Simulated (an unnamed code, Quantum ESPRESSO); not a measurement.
The system is BaO, space group Fm-3m.

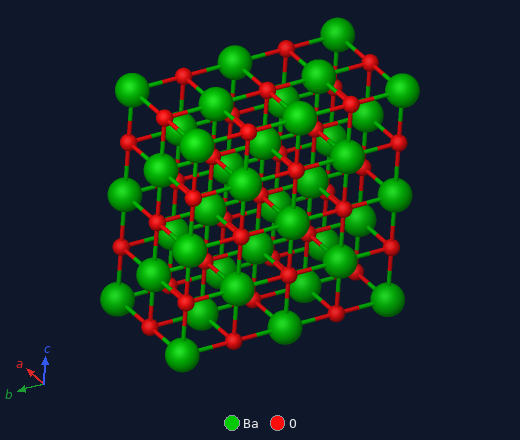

The structure (barium green, oxygen red). 1×2×2 conventional cells are drawn. Some periodic images of atoms are drawn too.

```
Ba O
1.0
    -2.72605    0.00000    2.72605
     0.00000    2.72605    2.72605
    -2.72605    2.72605    0.00000
Ba O
1 1
Direct
  0.00000 0.00000 0.00000
  0.50000 0.50000 0.50000
```

Method: DFT LDA, scalar-relativistic, plane waves, norm-conserving pseudopotentials of its library (PseudoDojo's, some remade) (unnamed code). Settings: cutoff 1142.88 eV, 8×8×8 k-mesh, fixed occupations, PseudoDojo norm-conserving pseudopotentials potentials.

The database entry behind the starting cell differs from later determinations by our own check (about 0.7 % short), so it need not match the best structure at ambient conditions.

What does the calculation give for the Born charge (rows field, columns displacement)?

Neutrality makes the Born charges add up to zero. The most electronegative element, O, alone carries negative charge. Mean Born charge (rows field, columns displacement): Ba1 2.79, O2 -2.79 e.

Born charge (rows field, columns displacement) (e), principal values of the symmetric part by kind of site:

```csv
atom,atoms with these values,low,middle,high,mean
Ba1,1,2.79,2.79,2.79,2.79
O2,1,-2.79,-2.79,-2.79,-2.79
```

In full for Ba1:

```
2.79 0.00 0.00
0.00 2.79 0.00
0.00 0.00 2.79
```

The run (unnamed code, DFPT phonons and Raman tensors, LDA, BaO, 2 atoms, k-mesh 8×8×8, cutoff 1142.9 eV) took 2.4 min on 2 threads of Intel Xeon Platinum 8375C at 2.90GHz (Ice Lake), shared host.

[Host names and launcher messages were left out of these logs when they were recorded.]

[Logs are printed without paths, hosts, clocks, repeated set-up lines and the standing remarks that a program may print on its own settings, such as how far it seeks lower states.]

[Hosts, paths, dates, database ids (printed as entryN), source tags and the programs' standing remarks are cut or masked in the printed files.]

[This study's Quantum ESPRESSO runs used a patched development version (8.0dev).]
